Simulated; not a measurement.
## GdIn$_{5}$Rh: 6 runs along one coordinate

System: GdIn$_{5}$Rh (P4/mmm, 7 atoms in the cell).
Method: Kohn-Sham DFT of a periodic cell, PBEsol, built-in PAW, spin-polarised.

The 6 runs differ only in the geometry, by an even scaling of the cell at fixed fractional positions. The structure derives from a Materials Project entry.

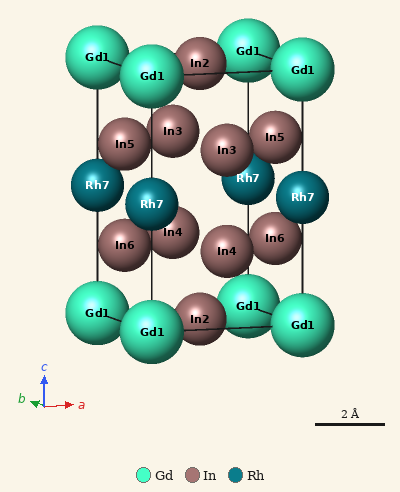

Figure 1. The structure of run 4 (spheres-only view of the cell of the calculation, seen slightly off an axis; atoms are numbered from 1 in the order of the input).

## Input of run 4
```yaml
crystal:
  lattice:
    - [4.6766194138, 0.0, 0.0]
    - [0.0, 4.6766194138, 0.0]
    - [0.0, 0.0, 7.5218119275]
  atoms:
    - { symbol: Gd, position: [0.0, 0.0, 0.0], spin: 7.0 }
    - { symbol: In, position: [0.5, 0.5, 0.0] }
    - { symbol: In, position: [0.5, 0.0, 0.69787436] }
    - { symbol: In, position: [0.5, 0.0, 0.30212564] }
    - { symbol: In, position: [0.0, 0.5, 0.69787436] }
    - { symbol: In, position: [0.0, 0.5, 0.30212564] }
    - { symbol: Rh, position: [0.0, 0.0, 0.5], spin: 0.6 }
hamiltonian:
  xc: pbesol
  pseudopotentials: { kind: paw }
magnetization:
  spin_polarized: true
kpoints:
  mp_grid: { grid: [6, 6, 4] }
scf:
  occupations: { method: fermi_dirac, width: 0.05 }
output:
  forces: true
  stress: true
  eigenvalues: true
```

Command:
```bash
dft run input.yaml --threads 4 --pin off --max-ram 11264MiB --backend cpu --events-out ev --progress --plain --runs-dir out
```

Lattice vectors (Å) and fractional positions of run 4:
```
   4.676619    0.000000    0.000000
   0.000000    4.676619    0.000000
   0.000000    0.000000    7.521812
Gd  0.000000  0.000000  0.000000
In  0.500000  0.500000  0.000000
In  0.500000  0.000000  0.697874
In  0.500000  0.000000  0.302126
In  0.000000  0.500000  0.697874
In  0.000000  0.500000  0.302126
Rh  0.000000  0.000000  0.500000
```

Run 2 differs from it as follows:
```diff
-    - [4.6766194138, 0.0, 0.0]
-    - [0.0, 4.6766194138, 0.0]
-    - [0.0, 0.0, 7.5218119275]
+    - [4.6146701405, 0.0, 0.0]
+    - [0.0, 4.6146701405, 0.0]
+    - [0.0, 0.0, 7.4221735474]
```

## Results, with one run withheld

| run | volume per atom (Å³) | free energy per atom, from the lowest run given (meV) | pressure (GPa) |
| --- | --- | --- | --- |
| 1 | 21.658 | 3.11 | 3.12 |
| 2 | 22.580 | ? | ? |
| 3 | 23.040 | 0.00 | −2.08 |
| 4 | 23.501 | 7.96 | −3.42 |
| 5 | 23.962 | 19.54 | −4.61 |
| 6 | 24.423 | 34.30 | −5.64 |

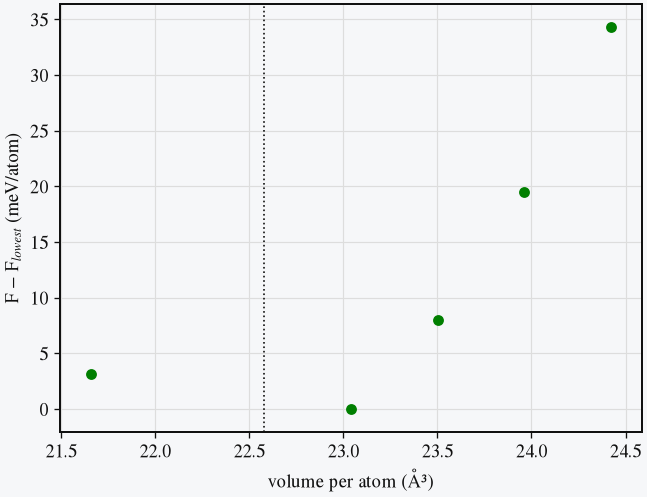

Figure 2. Free energy per atom of the runs given; the dotted line marks run 2.

Fit the runs given and predict run 2.

A cubic polynomial in V^(−2/3) (the Birch–Murnaghan form), fitted to the 5 runs given, misses them by under 0.01 meV per atom. With x = V^(−2/3) − 0.12264 Å⁻², it reads F = 3.728 − 4998.2 x + 7.8367e+05 x² + 3.948e+06 x³ (meV per atom). At run 2 it gives −3.84 meV per atom, and the run itself gives −3.83. The slope of the fit gives a pressure −dF/dV of −0.56 GPa there, and the run prints −0.55 GPa. The fit has its minimum at 22.424 Å³ per atom, where V d²F/dV² gives 82.4 GPa. Cell shape and fractional positions are held, so this is the stiffness under even scaling; the relaxed bulk modulus wasn't computed.

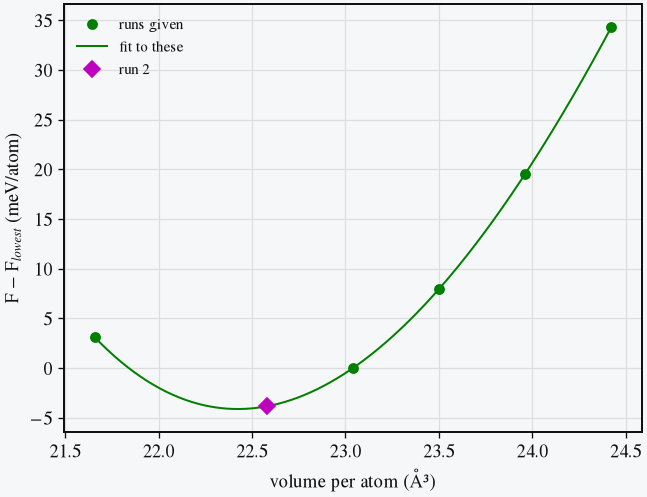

Figure 3. The fit and the withheld run.

## Output, shortened to warnings, some set-up lines, iterations and results (run 2)
```
Basis set: ecut = 420 eV, 3089 PW (Γ), exchange–correlation on 64×64×100 points (8 copies of the dense FFT grid, shifted against one another)
Symmetry: 16 space group operations
k-points: 30 of 144
Initial density: superposition of atomic densities (chi_scale 0.1, normalization cell, long waves kept (reshape's long-wave potential 0.13 eV rms))
[...]
SCF iter   1: F=—  HF=-43205.981381 eV  |F-HF|=—  |Δ(HF+E_count)|=         —  Δρ=7.22e-2 (↑7.22e-2 ↓5.52e-2)  dr2=8.87e1  dr2_m=1.35e-1  M=6.948 μB ∫|m|=7.408 μB  β_m=0.30  …
SCF iter   2: F=—  HF=-43200.713556 eV  |F-HF|=—  |Δ(HF+E_count)|=    5.27e0  Δρ=3.54e-2 (↑3.54e-2 ↓2.53e-2)  dr2=3.00e1  dr2_m=7.45e-2  M=6.708 μB ∫|m|=7.164 μB  β_m=0.42  …
SCF iter   3: F=—  HF=-43197.212823 eV  |F-HF|=—  |Δ(HF+E_count)|=    3.50e0  Δρ=1.39e-2 (↑1.24e-2 ↓1.39e-2)  dr2=5.56e0  dr2_m=1.91e-2  M=6.675 μB ∫|m|=7.016 μB  β_m=0.52  …
SCF iter   4: F=—  HF=-43196.952494 eV  |F-HF|=—  |Δ(HF+E_count)|=   2.60e-1  Δρ=9.37e-3 (↑5.88e-3 ↓9.37e-3)  dr2=1.21e0  dr2_m=1.00e-2  M=6.670 μB ∫|m|=7.012 μB  β_m=0.56  …
SCF iter   5: F=—  HF=-43197.082551 eV  |F-HF|=—  |Δ(HF+E_count)|=   1.30e-1  Δρ=7.23e-3 (↑3.73e-3 ↓7.23e-3)  dr2=2.29e-1  dr2_m=2.20e-2  M=6.721 μB ∫|m|=7.072 μB  β_m=0.78  …
[... 6 lines ...]
SCF iter  12: F=—  HF=-43197.129632 eV  |F-HF|=—  |Δ(HF+E_count)|=   1.52e-6  Δρ=1.17e-5 (↑1.17e-5 ↓1.03e-5)  dr2=8.58e-7  dr2_m=1.59e-9  M=6.854 μB ∫|m|=7.211 μB  β_m=0.93  …
SCF iter  13: F=—  HF=-43197.129632 eV  |F-HF|=—  |Δ(HF+E_count)|=   1.26e-7  Δρ=3.00e-6 (↑3.00e-6 ↓2.32e-6)  dr2=3.03e-8  dr2_m=4.58e-9  M=6.854 μB ∫|m|=7.211 μB  β_m=0.93  …
SCF iter  14: F=—  HF=-43197.129632 eV  |F-HF|=—  |Δ(HF+E_count)|=   2.02e-8  Δρ=2.51e-6 (↑2.13e-6 ↓2.51e-6)  dr2=6.41e-8  dr2_m=6.43e-10  M=6.854 μB ∫|m|=7.211 μB  β_m=0.95  …
SCF iter  15: F=-43197.129632 eV  HF=-43197.129632 eV  |F-HF|=7.91e-9  |Δ(HF+E_count)|=   4.85e-9  Δρ=1.35e-6 (↑8.09e-7 ↓1.35e-6)  dr2=7.79e-9  dr2_m=1.74e-10  M=6.854 μB …
SCF 1 converged in 15 iterations: F = -43197.129632 eV  dr2 = 7.79e-9
SCF converged after 15 iterations
Magnetization: 6.8545 μB (53.4272 up, 46.5728 down)
Absolute magnetization: 7.2081 μB (∫|ρ↑−ρ↓|, with the PAW one-centre terms)
Spin contamination: 0.1617 ħ² per cell (⟨S²⟩ above its minimum at these occupations)
Per-site moments (μB) at R_I (Å): [(6.947306693274498, 1.327217236977016), (-0.02596340199667638, 1.327217236977016), (-0.013021077631897332, 1.1282271640712738), (-0.013021077631897242, 1.1282271640712738), (-0.013021077631896917, 1.1282271640712738), (-0.01302107763189686, 1.1282271640712738), …
Free energy (F): -43197.129632 eV
Harris-Foulkes:  -43197.129632 eV  (|F-HF|=7.91e-9)
Internal energy: -43197.105496 eV  (E = F + TS)
E sigma→0 (E₀):  -43197.117564 eV
Entropy (-TS):   -0.024135 eV (-3.448 meV/atom)
Fermi energy:    13.091305 eV
--- Per-component energies (eV) ---
  E_band       = -186.537340
  E_kinetic    = 2199.449273
  E_local      = -9493.583375  (includes V_loc(G=0)·N_el)
  E_nonlocal   = 2490.766523
  E_hartree    = 3771.044486
  E_xc         = -1524.592443
  E_vxc        = -1036.293711  (∫ρ·V_xc dr)
  E_paw        = -30289.416455  (= ΣΔE_a)
  E_vpaw       = -1888.964228  (= ΣTr[D̂ρ^β])
  E_aug_tail   = 0.000945  (compensation charges beyond the density's cutoff)
  E_ewald      = -10352.891334
  E_core_change = 2.116883  (= ΣΔE_core)
  E_smearing   = -0.024135  (= −TS)
  E_closure    = -0.000000  (closes the sum)
  Σ components = -43197.129632   (vs F -43197.129632, Δ=0.00e0)
--- Forces (eV/Å), atoms counted from 1 ---
  atom   1  Gd    -0.00000000     0.00000000     0.00000000
  atom   2  In     0.00000000     0.00000000     0.00000000
  atom   3  In    -0.00000000     0.00000000     0.07057276
  atom   4  In     0.00000000     0.00000000    -0.07057276
  atom   5  In     0.00000000     0.00000000     0.07057276
  atom   6  In     0.00000000     0.00000000    -0.07057276
  atom   7  Rh    -0.00000000     0.00000000     0.00000000
  max |Σ_I F_I| component: 1.30e-29 eV/Å
--- Stress (GPa, compression-positive) ---
       -0.599082       0.000000       0.000000
        0.000000      -0.599082       0.000000
        0.000000       0.000000      -0.462432
  P = ⅓ Tr σ = -0.5535 GPa (-5.535 kbar)
```

Cost: 6 timed runs behind this (PBEsol single point; inputs of 7 atoms) needed 18 to 23 s of wall time each (median 22 s), on 4 threads of Arm Neoverse V2. The hosts were shared with other jobs. The program was a development build.
